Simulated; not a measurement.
**Sb_Zn in ZnS (F-43m), charge +1**

Wanted: the geometry of Sb_Zn at charge +1 in ZnS (F-43m), and the states that it brings. We take a cell of 54 host atoms with 1 Zn taken out and 1 Sb put in.

Program: an electronic-structure code. Level of theory: plane-wave PAW DFT, r2SCAN; relaxation and single points of a defect supercell at fixed charge in a uniform background. Results are calculated unless marked as measured.

### Step 1. Set-up

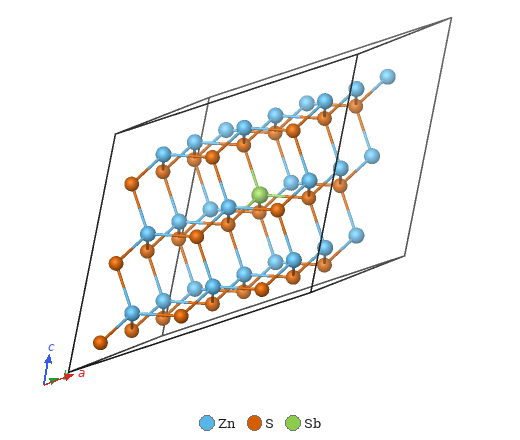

Start, viewed slightly off an axis; zinc blue, sulfur orange, antimony green.

The cell holds 54 atoms: 26 Zn, 27 S and 1 Sb. Its edges and angles: a = 11.435 Å, b = 11.435 Å, c = 11.435 Å, α = 60.0°, β = 60.0°, γ = 60.0°. It derives from ZnS (space group F-43m). Nearest the centre at fractional (0.667, 0.333, 0.667): Sb47 at 0.00 Å, S22 at 2.33 Å, S40 at 2.33 Å, S24 at 2.33 Å, S28 at 2.33 Å, Zn43 at 3.81 Å, Zn35 at 3.81 Å, Zn11 at 3.81 Å. The cell carries charge +1.

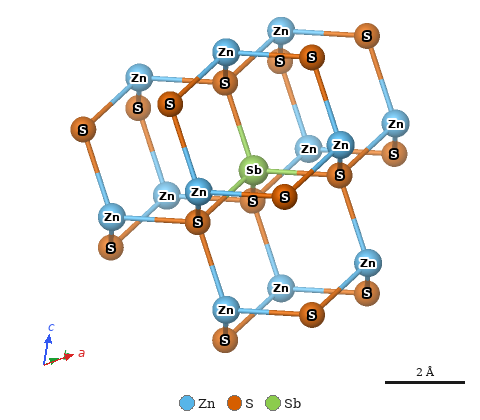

The atoms within 5 Å of the centre.

Known beforehand: the electronic dielectric constant, 6.09, and the static one, 9.21, computed on the host (DFPT, PBEsol, on the r2SCAN cell), and a cell off the functional's own equilibrium shifts the ionic part.

The cell's shortest repeat is 11.4 Å.

### Step 2. Geometry, r2SCAN

Random displacements of about 0.05 Å break the site symmetry at the start, so that the relaxation can reach a distorted minimum if there is one. Forces are taken at one point at (¼, ¼, ¼). The cell holds 1 electron fewer than the neutral one, with a uniform background that keeps it neutral on the whole.

Input file qp1.relax/input.yaml:

```yaml
crystal:
  lattice:
    - [0.0, 8.08548368, 8.08548368]
    - [8.08548368, 0.0, 8.08548368]
    - [8.08548368, 8.08548368, 0.0]
  atoms:
    - { symbol: Zn, position: [0.0, 0.0, 0.0] }
    - { symbol: S, position: [0.25, 0.25, 0.25] }
    - { symbol: Zn, position: [0.0, 0.0, 0.33333333] }
    - { symbol: S, position: [0.25, 0.25, 0.58333333] }
    - { symbol: Zn, position: [0.0, 0.0, 0.66666667] }
    - { symbol: S, position: [0.25, 0.25, 0.91666667] }
    - { symbol: Zn, position: [0.0, 0.33333333, 0.0] }
    - { symbol: S, position: [0.25, 0.58333333, 0.25] }
    - { symbol: Zn, position: [0.0, 0.33333333, 0.33333333] }
    - { symbol: S, position: [0.25, 0.58333333, 0.58333333] }
    - { symbol: Zn, position: [0.0, 0.33333333, 0.66666667] }
    - { symbol: S, position: [0.25, 0.58333333, 0.91666667] }
    - { symbol: Zn, position: [0.0, 0.66666667, 0.0] }
    - { symbol: S, position: [0.25, 0.91666667, 0.25] }
    - { symbol: Zn, position: [0.0, 0.66666667, 0.33333333] }
    - { symbol: S, position: [0.25, 0.91666667, 0.58333333] }
    - { symbol: Zn, position: [0.0, 0.66666667, 0.66666667] }
    - { symbol: S, position: [0.25, 0.91666667, 0.91666667] }
    - { symbol: Zn, position: [0.33333333, 0.0, 0.0] }
    - { symbol: S, position: [0.58333333, 0.25, 0.25] }
    - { symbol: Zn, position: [0.33333333, 0.0, 0.33333333] }
    - { symbol: S, position: [0.58333333, 0.25, 0.58333333] }
    - { symbol: Zn, position: [0.33333333, 0.0, 0.66666667] }
    - { symbol: S, position: [0.58333333, 0.25, 0.91666667] }
    - { symbol: Zn, position: [0.33333333, 0.33333333, 0.0] }
    - { symbol: S, position: [0.58333333, 0.58333333, 0.25] }
    - { symbol: Zn, position: [0.33333333, 0.33333333, 0.33333333] }
    - { symbol: S, position: [0.58333333, 0.58333333, 0.58333333] }
    - { symbol: Zn, position: [0.33333333, 0.33333333, 0.66666667] }
    - { symbol: S, position: [0.58333333, 0.58333333, 0.91666667] }
    - { symbol: Zn, position: [0.33333333, 0.66666667, 0.0] }
    - { symbol: S, position: [0.58333333, 0.91666667, 0.25] }
    - { symbol: Zn, position: [0.33333333, 0.66666667, 0.33333333] }
    - { symbol: S, position: [0.58333333, 0.91666667, 0.58333333] }
    - { symbol: Zn, position: [0.33333333, 0.66666667, 0.66666667] }
    - { symbol: S, position: [0.58333333, 0.91666667, 0.91666667] }
    - { symbol: Zn, position: [0.66666667, 0.0, 0.0] }
    - { symbol: S, position: [0.91666667, 0.25, 0.25] }
    - { symbol: Zn, position: [0.66666667, 0.0, 0.33333333] }
    - { symbol: S, position: [0.91666667, 0.25, 0.58333333] }
    - { symbol: Zn, position: [0.66666667, 0.0, 0.66666667] }
    - { symbol: S, position: [0.91666667, 0.25, 0.91666667] }
    - { symbol: Zn, position: [0.66666667, 0.33333333, 0.0] }
    - { symbol: S, position: [0.91666667, 0.58333333, 0.25] }
    - { symbol: Zn, position: [0.66666667, 0.33333333, 0.33333333] }
    - { symbol: S, position: [0.91666667, 0.58333333, 0.58333333] }
    - { symbol: Sb, position: [0.66666667, 0.33333333, 0.66666667] }
    - { symbol: S, position: [0.91666667, 0.58333333, 0.91666667] }
    - { symbol: Zn, position: [0.66666667, 0.66666667, 0.0] }
    - { symbol: S, position: [0.91666667, 0.91666667, 0.25] }
    - { symbol: Zn, position: [0.66666667, 0.66666667, 0.33333333] }
    - { symbol: S, position: [0.91666667, 0.91666667, 0.58333333] }
    - { symbol: Zn, position: [0.66666667, 0.66666667, 0.66666667] }
    - { symbol: S, position: [0.91666667, 0.91666667, 0.91666667] }
  host:
    repeats: [3, 3, 3]
    atoms:
      - { symbol: Zn, position: [0.0, 0.0, 0.0] }
      - { symbol: S, position: [0.75, 0.75, 0.75] }
total_charge: 1
basis:
  ecutwfc: 500
  xc_grid: 2
hamiltonian:
  xc: r2scan
  pseudopotentials: { kind: paw, paw: { folder: soft_1 } }
kpoints:
  mp_grid: { grid: [1, 1, 1], shift: [0.25, 0.25, 0.25] }
scf:
  occupations: { method: fixed }
  max_iter: 80
output:
  forces: true
  charged_corrections:
    epsilon: 6.09
    static_epsilon: 9.21
    defect_position: [0.666667, 0.333333, 0.666667]
relax:
  f_tol: 0.02
  max_steps: 80
  random_displacement: { amplitude: 0.05, seed: 192 }
checkpoint:
  write: "../qp1.relax.run"
  compress: false
  write_wavefunctions: true
  write_every: 100000
```

On the command line:

```bash
dft run input.yaml --threads 4 --pin off --max-ram 15073MiB --backend cpu --events-out ev --progress --plain --runs-dir out
```

Numbers of over 12 decimals in the logs are rounded to 6 here.

The program printed:

```text
[... repeated set-up lines and file paths are left out, and long positions are rounded to six places ...]
Engine: dft, aarch64-unknown-linux-gnu
Pseudopotentials: kind: paw
Pseudopotential: Zn, paw, valence charge 12, recommended cutoff 500 eV (meta_gga), soft_1/Zn.paw
Pseudopotential: S, paw, valence charge 6, recommended cutoff 500 eV (meta_gga), soft_1/S.paw
Pseudopotential: Sb, paw, valence charge 15, recommended cutoff 500 eV (meta_gga), soft_1/Sb.paw
Functional definition: r2SCAN
  parameter k0 = 0.174
  parameter k1 = 0.065
  parameter a1 = 4.9479
  exchange = r2scan_x(k0 = k0, k1 = k1, a1 = a1)
  correlation = r2scan_c
Crystal: 54 atoms, lattice volume = 1057.178 Å³
Basis set: ecut = 500 eV, 26813 PW (Γ), exchange–correlation on 180×180×180 points (8 copies of the dense FFT grid, shifted against one another)
Bands: 298, of which v1, the nominal top of the filled ones, is band 244 counted from 1 (243 counted from 0)
Symmetry: 1 space group operations
k-points: 1
Non-local potential: Zn, projectors of the file, l = 0: 2, l = 1: 2, l = 2: 3, l = 3: 1
Non-local potential: S, projectors of the file, l = 0: 2, l = 1: 2, l = 2: 1
Non-local potential: Sb, projectors of the file, l = 0: 2, l = 1: 2, l = 2: 2, l = 3: 1
PAW form: soft (Blöchl's): semilocal exchange-correlation on the pseudo side does not see the compensation charge
PAW frozen core: Zn, regenerated for the run's functional (the file was generated under x = pbe(κ = 0.804, μ = 0.219515), c = pbe(β = 0.066725))
PAW frozen core: S, regenerated for the run's functional (the file was generated under x = pbe(κ = 0.804, μ = 0.219515), c = pbe(β = 0.066725))
PAW frozen core: Sb, regenerated for the run's functional (the file was generated under x = pbe(κ = 0.804, μ = 0.219515), c = pbe(β = 0.066725))
PAW one-centre angular grid: Zn, 590 points (default); XC on 160 Gauss nodes
PAW one-centre angular grid: S, 302 points (default); XC on 160 Gauss nodes
PAW one-centre angular grid: Sb, 590 points (default); XC on 160 Gauss nodes
Initial density: superposition of atomic densities (chi_scale 0.1, normalization cell, long waves kept (reshape's long-wave potential 0.14 eV rms))
Initial wavefunctions: pseudopotential atomic-orbital guess
Functional: x = r2scan, c = r2scan; τ floored in thin density (d = 2e-4 eV/Å³)
SCF iter   1: F=—  HF=-117479.683291 eV  |F-HF|=—  |Δ(HF+E_count)|=         —  Δρ=6.20e-2  dr2=2.71e1  dr2_τ=4.15e-1  ethr=3.10e-3  ⟨swp⟩=5.0  Hψ=1086  notcnv=0  defer=49
preconditioner: auto → Resta (q_TF=auto, 2.398 Å⁻¹)  ε∞=5.3  [insulator: Δε(μ)=0.760 eV  Ē_g=12.044 eV  n_scr=258 (ndim 8)  ℏωp=25.0 eV  f_vac=0.000  ε∞_Penn≈5.3]
SCF iter   2: F=—  HF=-117475.239128 eV  |F-HF|=—  |Δ(HF+E_count)|=    4.44e0  Δρ=1.88e-2  dr2=4.03e0  dr2_τ=6.19e-2  ethr=3.10e-3  ⟨swp⟩=3.0  Hψ=544  notcnv=0  defer=50
SCF iter   3: F=—  HF=-117475.094657 eV  |F-HF|=—  |Δ(HF+E_count)|=   1.44e-1  Δρ=1.39e-2  dr2=1.61e0  dr2_τ=1.58e-2  ethr=8.26e-4  ⟨swp⟩=3.0  Hψ=542  notcnv=0  defer=52
SCF iter   4: F=—  HF=-117475.007352 eV  |F-HF|=—  |Δ(HF+E_count)|=   8.73e-2  Δρ=4.69e-3  dr2=1.59e-1  dr2_τ=1.95e-3  ethr=3.29e-4  ⟨swp⟩=3.0  Hψ=465  notcnv=0  defer=52
SCF iter   5: F=—  HF=-117475.046513 eV  |F-HF|=—  |Δ(HF+E_count)|=   3.92e-2  Δρ=9.96e-4  dr2=1.14e-2  dr2_τ=7.48e-4  ethr=3.25e-5  ⟨swp⟩=3.0  Hψ=569  notcnv=0  defer=52
SCF iter   6: F=—  HF=-117475.046709 eV  |F-HF|=—  |Δ(HF+E_count)|=   1.96e-4  Δρ=5.93e-4  dr2=2.19e-3  dr2_τ=3.06e-5  ethr=2.35e-6  ⟨swp⟩=3.0  Hψ=496  notcnv=0  defer=52
SCF iter   7: F=—  HF=-117475.048424 eV  |F-HF|=—  |Δ(HF+E_count)|=   1.71e-3  Δρ=4.33e-4  dr2=1.13e-3  dr2_τ=1.08e-5  ethr=4.48e-7  ⟨swp⟩=2.0  Hψ=462  notcnv=0  defer=52
SCF iter   8: F=—  HF=-117475.048059 eV  |F-HF|=—  |Δ(HF+E_count)|=   3.64e-4  Δρ=9.56e-5  dr2=5.25e-5  dr2_τ=1.65e-6  ethr=2.31e-7  ⟨swp⟩=2.0  Hψ=460  notcnv=0  defer=52
SCF iter   9: F=-117475.048094 eV  HF=-117475.048090 eV  |F-HF|=3.63e-6  |Δ(HF+E_count)|=   3.10e-5  Δρ=3.86e-5  dr2=7.26e-6  dr2_τ=1.04e-7  ethr=2.05e-9  ⟨swp⟩=5.0  Hψ=1273  notcnv=0
SCF 1 converged in 9 iterations: F = -117475.048094 eV  dr2 = 7.26e-6
  greatest PAW one-centre occupation: 0.996 electrons in one spin orbital (limit 2), on the Sb atom at site 46 (counted from 0), in its partial waves of l = 2
relax step   1: F+E_penalty+E_count = -117475.04809406 eV  Δ(F+E_penalty+E_count) = +0.000e0 eV  max|allowed force component| = 3.301e0 eV/Å  Δτ_max = 0.0000 Å  (9 SCF iters, dr2 threshold 1.00e-5 eV, accepted)
[... the SCF cycles and remarks between the steps are left out from here to the last step ...]
relax step   2: F+E_penalty+E_count = -117477.40009393 eV  Δ(F+E_penalty+E_count) = -2.352e0 eV  max|allowed force component| = 1.178e0 eV/Å  Δτ_max = 0.1972 Å  (6 SCF iters, dr2 threshold 1.00e-4 eV, accepted)
relax step   3: F+E_penalty+E_count = -117477.95458504 eV  Δ(F+E_penalty+E_count) = -5.545e-1 eV  max|allowed force component| = 2.049e-1 eV/Å  Δτ_max = 0.1447 Å  (6 SCF iters, dr2 threshold 8.67e-5 eV, accepted)
relax step   4: F+E_penalty+E_count = -117477.98491413 eV  Δ(F+E_penalty+E_count) = -3.033e-2 eV  max|allowed force component| = 1.407e-1 eV/Å  Δτ_max = 0.0446 Å  (6 SCF iters, dr2 threshold 2.62e-6 eV, accepted)
relax step   5: F+E_penalty+E_count = -117478.02414323 eV  Δ(F+E_penalty+E_count) = -3.923e-2 eV  max|allowed force component| = 8.520e-2 eV/Å  Δτ_max = 0.1718 Å  (8 SCF iters, dr2 threshold 1.24e-6 eV, accepted)
relax step   6: F+E_penalty+E_count = -117478.04083544 eV  Δ(F+E_penalty+E_count) = -1.669e-2 eV  max|allowed force component| = 1.457e-1 eV/Å  Δτ_max = 0.1883 Å  (7 SCF iters, dr2 threshold 2.66e-6 eV, accepted)
relax step   7: F+E_penalty+E_count = -117478.05514535 eV  Δ(F+E_penalty+E_count) = -1.431e-2 eV  max|allowed force component| = 4.926e-2 eV/Å  Δτ_max = 0.0336 Å  (6 SCF iters, dr2 threshold 7.78e-6 eV, accepted)
relax step   8: F+E_penalty+E_count = -117478.05176292 eV  Δ(F+E_penalty+E_count) = +3.382e-3 eV  max|allowed force component| = 7.011e-2 eV/Å  Δτ_max = 0.0479 Å  (8 SCF iters, rejected (line search))
SCF iter   1: F=—  HF=-117478.023584 eV  |F-HF|=—  |Δ(HF+E_count)|=         —  Δρ=1.32e-3  dr2=1.33e-2  dr2_τ=4.11e-2  ethr=2.97e-5  ⟨swp⟩=8.0  Hψ=747  notcnv=0  defer=52
SCF iter   2: F=—  HF=-117478.055424 eV  |F-HF|=—  |Δ(HF+E_count)|=   3.18e-2  Δρ=7.00e-4  dr2=2.39e-3  dr2_τ=8.92e-5  ethr=2.73e-6  ⟨swp⟩=3.0  Hψ=575  notcnv=0  defer=52
SCF iter   3: F=—  HF=-117478.055991 eV  |F-HF|=—  |Δ(HF+E_count)|=   5.67e-4  Δρ=2.44e-4  dr2=3.89e-4  dr2_τ=1.16e-5  ethr=4.90e-7  ⟨swp⟩=2.0  Hψ=462  notcnv=0  defer=52
SCF iter   4: F=—  HF=-117478.056158 eV  |F-HF|=—  |Δ(HF+E_count)|=   1.67e-4  Δρ=8.04e-5  dr2=4.77e-5  dr2_τ=6.65e-7  ethr=7.97e-8  ⟨swp⟩=2.0  Hψ=491  notcnv=0  defer=50
SCF iter   5: F=—  HF=-117478.056787 eV  |F-HF|=—  |Δ(HF+E_count)|=   6.28e-4  Δρ=3.65e-5  dr2=1.26e-5  dr2_τ=1.97e-7  ethr=9.78e-9  ⟨swp⟩=2.0  Hψ=460  notcnv=0  defer=50
SCF iter   6: F=—  HF=-117478.056786 eV  |F-HF|=—  |Δ(HF+E_count)|=   3.20e-7  Δρ=1.14e-5  dr2=1.73e-6  dr2_τ=1.92e-8  ethr=2.58e-9  ⟨swp⟩=2.0  Hψ=487  notcnv=0  defer=50
SCF iter   7: F=—  HF=-117478.056787 eV  |F-HF|=—  |Δ(HF+E_count)|=   2.76e-7  Δρ=2.97e-6  dr2=1.13e-7  dr2_τ=2.26e-9  ethr=3.55e-10  ⟨swp⟩=2.0  Hψ=487  notcnv=0  defer=50
SCF iter   8: F=-117478.056787 eV  HF=-117478.056787 eV  |F-HF|=5.22e-8  |Δ(HF+E_count)|=   2.05e-8  Δρ=2.38e-6  dr2=3.48e-8  dr2_τ=3.93e-10  ethr=2.05e-11  ⟨swp⟩=5.0  Hψ=1187  notcnv=0
SCF 9 converged in 8 iterations: F = -117478.056787 eV  dr2 = 3.48e-8
relax step   9: F+E_penalty+E_count = -117478.05678654 eV  Δ(F+E_penalty+E_count) = -1.641e-3 eV  max|allowed force component| = 1.263e-2 eV/Å  Δτ_max = 0.0168 Å  (8 SCF iters, accepted)
NSCF: frozen V_eff on 1 k-points
the band table was solved once a step of the walk had ended and its energy, with any forces and stress, was formed, with the checks that follow a solve (1401 applications of the Hamiltonian). They found nothing against the state; [...]
iter 1 solved again at ethr=7.19e-12 eV; its pass at ethr=3.10e-3 eV (dr2=3.51e-8 eV) is discarded
SCF iter   1: F=—  HF=-117478.056787 eV  |F-HF|=—  |Δ(HF+E_count)|=         —  Δρ=2.38e-6  dr2=3.48e-8  dr2_τ=3.92e-10  ethr=7.19e-12  ⟨swp⟩=1.0  Hψ=828  notcnv=0
SCF iter   2: F=-117478.056787 eV  HF=-117478.056787 eV  |F-HF|=5.66e-9  |Δ(HF+E_count)|=   1.35e-8  Δρ=9.06e-7  dr2=7.09e-9  dr2_τ=1.80e-10  ethr=7.12e-12  ⟨swp⟩=4.0  Hψ=995  notcnv=0
SCF 10 converged in 2 iterations: F = -117478.056787 eV  dr2 = 7.09e-9
NSCF: frozen V_eff on 1 k-points
the band table was solved once a step of the walk had ended and its energy, with any forces and stress, was formed, with the checks that follow a solve (918 applications of the Hamiltonian). They found nothing against the state; [...]
SCF converged after 2 iterations
Free energy (F): -117478.056787 eV
Harris-Foulkes:  -117478.056787 eV  (|F-HF|=5.66e-9)
Internal energy: -117478.056787 eV  (E = F + TS)
E sigma→0 (E₀):  -117478.056787 eV
Fermi energy:    6.042300 eV
--- Per-component energies (eV) ---
  E_band       = -177.038487
  E_kinetic    = 6819.278212
  E_local      = -60669.859862  (includes V_loc(G=0)·N_el)
  E_nonlocal   = 22798.859646
  E_hartree    = 23248.088768
  E_xc         = -4174.114810
  E_vxc        = -3831.816008  (∫ρ·V_xc dr)
  E_paw        = -71045.450139  (= ΣΔE_a)
  E_vpaw       = -11976.314753  (= ΣTr[D̂ρ^β])
  E_aug_tail   = 0.001905  (compensation charges beyond the density's cutoff)
  E_vtau       = 186.625829  (kinetic-family band-sum trace: ∫τ·v_τ [+ j·A + Jᵃ·Aᵃ] dr)
  E_ewald      = -34447.654825
  E_core_change = -7.205683  (= ΣΔE_core)
  E_smearing   = -0.000000  (= −TS)
  E_closure    = 0.000000  (closes the sum)
  E_deformation_potential = 12.122190  (in the stress; not in F)
  Σ components = -117478.056787   (vs F -117478.056787, Δ=0.00e0)
--- Forces (eV/Å), atoms counted from 1 ---
  atom   1  Zn     0.00163193    -0.00315891     0.00283260
  atom   2  S      0.00141410    -0.00276531    -0.00268257
  [... 8 atoms left out ...]
  atom  11  Zn     0.00076505     0.00209787     0.00372146
  [... 10 atoms left out ...]
  atom  22  S     -0.00101925    -0.00090762    -0.00019911
  [... 1 atom left out ...]
  atom  24  S      0.00138346     0.00032969     0.00006904
  atom  25  Zn    -0.00476557     0.00007654     0.00217067
  [... 2 atoms left out ...]
  atom  28  S      0.00132825    -0.00019812     0.00226340
  [... 6 atoms left out ...]
  atom  35  Zn    -0.00346850    -0.00124481    -0.00346304
  [... 4 atoms left out ...]
  atom  40  S     -0.00179247     0.00094578     0.00388902
  [... 2 atoms left out ...]
  atom  43  Zn     0.00181653     0.00203658     0.00059068
  [... 3 atoms left out ...]
  atom  47  Sb    -0.00675296    -0.00515410    -0.01264444
  [... 5 atoms left out ...]
  atom  53  Zn     0.00471365     0.00247662     0.00426262
  [... 1 atom left out ...]
  max |Σ_I F_I| component: 3.59e-4 eV/Å
--- Charged-cell corrections in eV (Makov–Payne, q = +1.000 e, ε = 9.210) ---
  F (periodic)     = -117478.056787  (uncorrected; the corrections below are reported, never added to it)
  E_corr1          = +0.221642  (monopole, q²α_M/2εL)
  F Makov-Payne    = -117477.835144  (F + E_corr1; no measured alignment; for a localised charge, not one spread in a band: unchecked)
  no potential alignment in this run, which stands beside a crystal: run the host's input off dft write-host-input, and read the two finished runs by dft place-levels (neither reads a slab, a wire or a sheet, whose cell leaves a vacuum)
--- Band table (eV) ---
  k-point 0: bands = ["-23.9806", "-23.9805", "-23.9676", "-23.9537", [... 290 left out ...] "12.9514", "12.9600", "12.9970", "13.1337"]
--- Relaxed structure (9 steps of the walk, 8 accepted, 0 SCFs on fresh bases) ---
  F+E_penalty+E_count = -117478.05678654 eV   max|allowed force component| = 1.263e-2 eV/Å
  atoms:
    - { symbol: Zn, position: [-0.001483, -0.003022, -8.898562726011383e-5] }
    - { symbol: S, position: [0.252009, 0.248778, 0.253352] }
    [... 8 atoms left out ...]
    - { symbol: Zn, position: [0.009608, 0.330285, 0.664475] }
    [... 10 atoms left out ...]
    - { symbol: S, position: [0.590326, 0.257660, 0.591602] }
    [... 1 atom left out ...]
    - { symbol: S, position: [0.565421, 0.232714, 0.955065] }
    - { symbol: Zn, position: [0.318383, 0.333980, 0.008003] }
    [... 2 atoms left out ...]
    - { symbol: S, position: [0.565259, 0.621291, 0.566658] }
    [... 6 atoms left out ...]
    - { symbol: Zn, position: [0.318375, 0.674046, 0.667967] }
    [... 4 atoms left out ...]
    - { symbol: S, position: [0.953762, 0.232564, 0.566896] }
    [... 2 atoms left out ...]
    - { symbol: Zn, position: [0.663089, 0.330358, 0.010923] }
    [... 3 atoms left out ...]
    - { symbol: Sb, position: [0.681082, 0.348551, 0.682362] }
    [... 5 atoms left out ...]
    - { symbol: Zn, position: [0.663041, 0.676889, 0.664342] }
    [... 1 atom left out ...]
```

The job ended after 4.5 min (4 threads of Arm Neoverse V1, shared host; peak memory 3 GiB; 17 min of CPU time).

(Part 1 of 2 ends here.)

[Logs are printed without paths, hosts, clocks, repeated set-up lines and the standing remarks that a program may print on its own settings, such as how far it seeks lower states.]

[Hosts, paths, dates, database ids (printed as entryN), source tags and the programs' standing remarks are cut or masked in the printed files.]

[A defect's name tells the site on which it was built; relaxed atoms can leave that site.]

[For some hosts the program warned that the k-mesh of the response run may be too coarse for force constants and the static dielectric constant; such warnings are not shown here.]
